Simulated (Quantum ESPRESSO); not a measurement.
## CuH2O2 (Spertiniite): spin-resolved density of states

Where do the states of the two spins of CuH2O2 (Spertiniite) lie?

Calculated with Quantum ESPRESSO 7.5; PBEsol with U = 6 eV on Cu d (ortho-atomic projectors); plane waves with GBRV 1.5 PBEsol potentials, no spin-orbit coupling.

## (1) Starting point

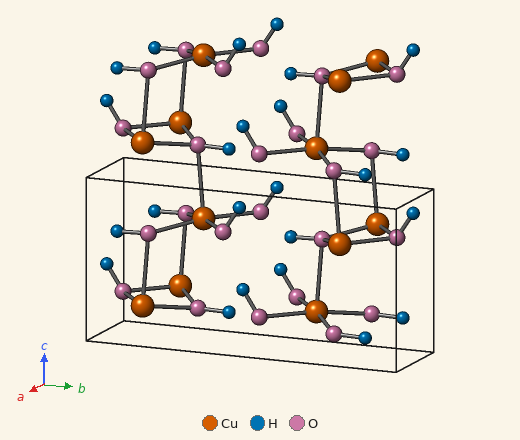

The starting structure, seen slightly off an axis (copper orange, hydrogen blue, oxygen pink). 1×1×2 cells are drawn. This picture shows the conventional cell, with its axes. Some periodic images of atoms are drawn too.

The cell comes from the Crystallography Open Database.

## (2) The magnetic state

This state came out lowest in a comparison of starts that is told elsewhere.

pw.in

```
&CONTROL
  calculation = 'scf'
  prefix = 'pwscf'
  outdir = './tmp'
  pseudo_dir = './pseudo'
  disk_io = 'low'
/
&SYSTEM
  ibrav = 0
  celldm(1) = 8
  nat = 10
  ntyp = 3
  ecutwfc = 40
  ecutrho = 280
  nbnd = 51
  occupations = 'smearing'
  smearing = 'fd'
  degauss = 0.00367493
  nspin = 2
  starting_magnetization(1) = 0.0526
  starting_magnetization(2) = 0
  starting_magnetization(3) = 0
/
&ELECTRONS
  conv_thr = 2d-08
  electron_maxstep = 150
  mixing_beta = 0.3
/
ATOMIC_SPECIES
Cu     63.5460 cu_pbesol_v1.2.uspp.F.UPF
H       1.0080 h_pbesol_v1.4.uspp.F.UPF
O      15.9990 o_pbesol_v1.2.uspp.F.UPF
CELL_PARAMETERS alat
   0.3480757413678   -1.2511168023850    0.0000000000000
   0.3480757413678    1.2511168023850    0.0000000000000
   0.0000000000000    0.0000000000000    1.2416445501854
ATOMIC_POSITIONS crystal
Cu      0.8180000000    0.1820000000    0.2500000000
Cu      0.1820000000    0.8180000000    0.7500000000
H       0.4942000000    0.5058000000    0.4118000000
H       0.5058000000    0.4942000000    0.9118000000
H       0.0999000000    0.9001000000    0.1914000000
H       0.9001000000    0.0999000000    0.6914000000
O       0.4417000000    0.5583000000    0.2534000000
O       0.5583000000    0.4417000000    0.7534000000
O       0.2006000000    0.7994000000    0.1967000000
O       0.7994000000    0.2006000000    0.6967000000
K_POINTS automatic
8 8 4 0 0 0
HUBBARD {ortho-atomic}
U Cu-3d 6.0000
```

On the command line:

```console
OMP_NUM_THREADS=1 mpirun -n 4 pw.x -nk 4 -in pw.in > pw.out
```

The log of the run:

```text
Program PWSCF v.7.5 starts

     Message from routine setup:
     using ibrav=0 with symmetry is DISCOURAGED, use correct ibrav instead

     K-points division:     npool     =       4
     Subspace diagonalization in iterative solution of the eigenvalue problem:

     bravais-lattice index     =            0
     lattice parameter (alat)  =       8.0000  a.u.
     unit-cell volume          =     553.6928 (a.u.)^3
     number of atoms/cell      =           10
     number of atomic types    =            3
     number of electrons       =        66.00
     number of Kohn-Sham states=           51
     kinetic-energy cutoff     =      40.0000  Ry
     charge density cutoff     =     280.0000  Ry
     scf convergence threshold =      2.0E-08
     mixing beta               =       0.3000
     number of iterations used =            8  plain     mixing
     Exchange-correlation= SLA  PW   PSX  PSC
                           (   1   4  10   8   0   0   0)
     Hubbard projectors: ortho-atomic
     Hubbard parameters of DFT+U (Dudarev formulation) in eV:
     U(Cu-3d) =  6.0000

     Internal variables: lda_plus_u =T, lda_plus_u_kind = 0

     Internal variables: orbital_resolved =F, hub_pot_fix =F, apply_U = F

     celldm(1)=   8.000000  celldm(2)=   0.000000  celldm(3)=   0.000000
     celldm(4)=   0.000000  celldm(5)=   0.000000  celldm(6)=   0.000000

     crystal axes: (cart. coord. in units of alat)
               a(1) = (   0.348076  -1.251117   0.000000 )
               a(2) = (   0.348076   1.251117   0.000000 )
               a(3) = (   0.000000   0.000000   1.241645 )

     reciprocal axes: (cart. coord. in units 2 pi/alat)
               b(1) = (  1.436469 -0.399643  0.000000 )
               b(2) = (  1.436469  0.399643 -0.000000 )
               b(3) = ( -0.000000  0.000000  0.805383 )

     PseudoPot. # 1 for Cu read from file:
     cu_pbesol_v1.2.uspp.F.UPF
     Pseudo is Ultrasoft + core correction, Zval = 19.0

     PseudoPot. # 2 for H  read from file:
     h_pbesol_v1.4.uspp.F.UPF
     Pseudo is Ultrasoft, Zval =  1.0

     PseudoPot. # 3 for O  read from file:
     o_pbesol_v1.2.uspp.F.UPF
     Pseudo is Ultrasoft + core correction, Zval =  6.0

     atomic species   valence    mass     pseudopotential
     Cu               19.00    63.54600     Cu( 1.00)
     H                 1.00     1.00800     H ( 1.00)
     O                 6.00    15.99900     O ( 1.00)

     Starting magnetic structure
     atomic species   magnetization
     Cu              0.053
     H               0.000
     O               0.000

      4 Sym. Ops. (no inversion) found ( 2 have fractional translation)

   Cartesian axes

     site n.     atom                  positions (alat units)
         1        Cu     tau(   1) = (   0.3480757  -0.7957103   0.3104111  )
         2        Cu     tau(   2) = (   0.3480757   0.7957103   0.9312334  )
         3        H      tau(   3) = (   0.3480757   0.0145130   0.5113092  )
         4        H      tau(   4) = (   0.3480757  -0.0145130   1.1321315  )
         5        H      tau(   5) = (   0.3480757   1.0011437   0.2376508  )
         6        H      tau(   6) = (   0.3480757  -1.0011437   0.8584730  )
         7        O      tau(   7) = (   0.3480757   0.1458802   0.3146327  )
         8        O      tau(   8) = (   0.3480757  -0.1458802   0.9354550  )
         9        O      tau(   9) = (   0.3480757   0.7491687   0.2442315  )
        10        O      tau(  10) = (   0.3480757  -0.7491687   0.8650538  )

     number of k points=    63  Fermi-Dirac smearing, width (Ry)=  0.0037
                       cart. coord. in units 2pi/alat
        k(    1) = (   0.0000000   0.0000000   0.0000000), wk =   0.0039062
        k(    2) = (   0.0000000   0.0000000   0.2013459), wk =   0.0078125
        k(    3) = (   0.0000000   0.0000000  -0.4026917), wk =   0.0039062
        k(    4) = (   0.1795586   0.0499554   0.0000000), wk =   0.0156250
        k(    5) = (   0.1795586   0.0499554   0.2013459), wk =   0.0312500
        [... 58 further k-points ...]

     Dense  grid:    43839 G-vectors     FFT dimensions: (  60,  60,  54)

     Smooth grid:    18841 G-vectors     FFT dimensions: (  45,  45,  40)

     Check: negative core charge=   -0.000003
     Generating pointlists ...
     new r_m :   0.1899 (alat units)  1.5188 (a.u.) for type    1
     new r_m :   0.0976 (alat units)  0.7805 (a.u.) for type    2
     new r_m :   0.0976 (alat units)  0.7805 (a.u.) for type    3

     Initial potential from superposition of free atoms

     starting charge      63.9999, renormalised to      66.0000

     STARTING HUBBARD OCCUPATIONS:

     =================== HUBBARD OCCUPATIONS ===================
     ------------------------ ATOM    1 ------------------------
     Tr[ns(  1)] (up, down, total) =   5.00000  3.00000  8.00000
     Atomic magnetic moment for atom   1 =   2.00000
     [... lines left out ...]
     ------------------------ ATOM    2 ------------------------
     Tr[ns(  2)] (up, down, total) =   5.00000  3.00000  8.00000
     Atomic magnetic moment for atom   2 =   2.00000
     [... lines left out ...]
     Number of occupied Hubbard levels =   16.0000

     Atomic wfc used for Hubbard projectors are orthogonalized

     Starting wfcs are   46 randomized atomic wfcs +    5 random wfcs

     Self-consistent Calculation

     iteration #  1     ecut=    40.00 Ry     beta= 0.30
     Davidson diagonalization with overlap
     ethr =  1.00E-02,  avg # of iterations =  6.7

     =================== HUBBARD OCCUPATIONS ===================
     ------------------------ ATOM    1 ------------------------
     Tr[ns(  1)] (up, down, total) =   4.90406  4.07153  8.97558
     Atomic magnetic moment for atom   1 =   0.83253
     [... lines left out ...]
     ------------------------ ATOM    2 ------------------------
     Tr[ns(  2)] (up, down, total) =   4.90406  4.07153  8.97558
     Atomic magnetic moment for atom   2 =   0.83253
     [... lines left out ...]
     Number of occupied Hubbard levels =   17.9512

     total energy              =    -940.08028397 Ry
     estimated scf accuracy    <       1.19003620 Ry

     total magnetization       =     2.00 Bohr mag/cell
     absolute magnetization    =     2.25 Bohr mag/cell

     iteration #  2     ecut=    40.00 Ry     beta= 0.30
     Davidson diagonalization with overlap
     ethr =  1.80E-03,  avg # of iterations =  2.0

     total energy              =    -940.31441093 Ry
     estimated scf accuracy    <       0.14120163 Ry

     total magnetization       =     2.00 Bohr mag/cell
     absolute magnetization    =     2.09 Bohr mag/cell

     [... further iterations left out ...]

     iteration # 12     ecut=    40.00 Ry     beta= 0.30
     Davidson diagonalization with overlap
     ethr =  1.82E-10,  avg # of iterations =  1.0

     total energy              =    -940.32330560 Ry
     estimated scf accuracy    <       0.00000007 Ry

     total magnetization       =     2.00 Bohr mag/cell
     absolute magnetization    =     2.15 Bohr mag/cell

     iteration # 13     ecut=    40.00 Ry     beta= 0.30
     Davidson diagonalization with overlap
     ethr =  1.05E-10,  avg # of iterations =  2.0

     Magnetic moment per site  (integrated on atomic sphere of radius R)
     atom   1 (R=0.190)  charge= 16.3901  magn=  0.7439
     atom   2 (R=0.190)  charge= 16.3901  magn=  0.7439
     atom   3 (R=0.098)  charge=  0.3914  magn= -0.0003
     atom   4 (R=0.098)  charge=  0.3914  magn= -0.0003
     atom   5 (R=0.098)  charge=  0.3390  magn=  0.0036
     atom   6 (R=0.098)  charge=  0.3390  magn=  0.0036
     atom   7 (R=0.098)  charge=  2.0644  magn=  0.0583
     atom   8 (R=0.098)  charge=  2.0644  magn=  0.0583
     atom   9 (R=0.098)  charge=  2.0531  magn=  0.0554
     atom  10 (R=0.098)  charge=  2.0531  magn=  0.0554

     End of self-consistent calculation

     =================== HUBBARD OCCUPATIONS ===================
     ------------------------ ATOM    1 ------------------------
     Tr[ns(  1)] (up, down, total) =   4.95098  4.21899  9.16997
     Atomic magnetic moment for atom   1 =   0.73199
     [... lines left out ...]
     ------------------------ ATOM    2 ------------------------
     Tr[ns(  2)] (up, down, total) =   4.95098  4.21899  9.16997
     Atomic magnetic moment for atom   2 =   0.73199
     [... lines left out ...]
     Number of occupied Hubbard levels =   18.3399

     Number of k-points >= 100: set verbosity='high' to print the bands.

     the Fermi energy is     6.5343 ev

!    total energy              =    -940.32330576 Ry
     estimated scf accuracy    <       0.00000002 Ry
     smearing contrib. (-TS)   =      -0.00000000 Ry
     internal energy E=F+TS    =    -940.32330576 Ry

     The total energy is F=E-TS. E is the sum of the following terms:
     one-electron contribution =    -837.86592227 Ry
     hartree contribution      =     446.00036134 Ry
     xc contribution           =    -108.22041712 Ry
     ewald contribution        =    -440.37103455 Ry
     Hubbard energy            =       0.13370683 Ry

     total magnetization       =     2.00 Bohr mag/cell
     absolute magnetization    =     2.15 Bohr mag/cell

     convergence has been achieved in  13 iterations

=------------------------------------------------------------------------------=
   JOB DONE.
=------------------------------------------------------------------------------=
```

Elapsed: 1.8 min, on 4 MPI ranks of Arm Neoverse V2, shared host; peak memory 0.78 GiB; 7.2 min of CPU time.

Spin moment in the atom's sphere by atom:

```
atom  spin moment in the atom's sphere (μB)
 Cu1                                  0.744
 Cu2                                  0.744
  H3                                  0.000
  H4                                  0.000
  H5                                  0.004
  H6                                  0.004
  O7                                  0.058
  O8                                  0.058
  O9                                  0.055
 O10                                  0.055
```

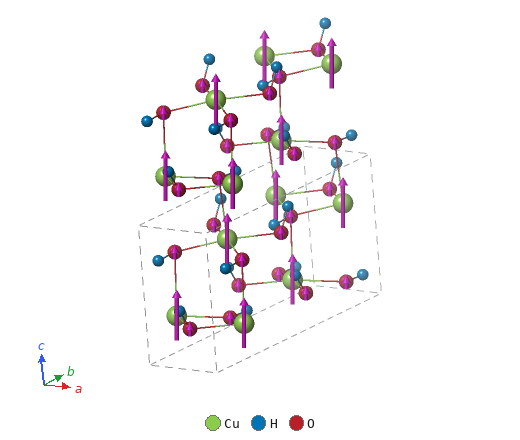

Spin moment in the atom's sphere as arrows, the longest 0.744 μB. Up and down stand for the sign. Arrows give size and sign along the axis of quantisation, drawn up and down the page. Each arrow also spans its atom, so small moments look longer than they are. 1×1×2 conventional cells are drawn. Some periodic images of atoms are drawn too.

Numbers from this step:

- smearing term TS: 1.68e-8 eV
- magnetization: 2 μB
- absolute magnetization: 2.148 μB
- final state: ferromagnetic

(Part 1 of 2 ends here.)

[Logs and program files are shortened in this print: banners, set-up blocks, solver, clock and traceback lines can be left out without a mark of their own.]

[Logs are printed without paths, hosts, clocks, repeated set-up lines and the standing remarks that a program may print on its own settings, such as how far it seeks lower states.]

[Hosts, paths, dates, database ids (printed as entryN), source tags and the programs' standing remarks are cut or masked in the printed files.]

[Where a cell is said to come from a database of computed structures, the database is the Materials Project.]
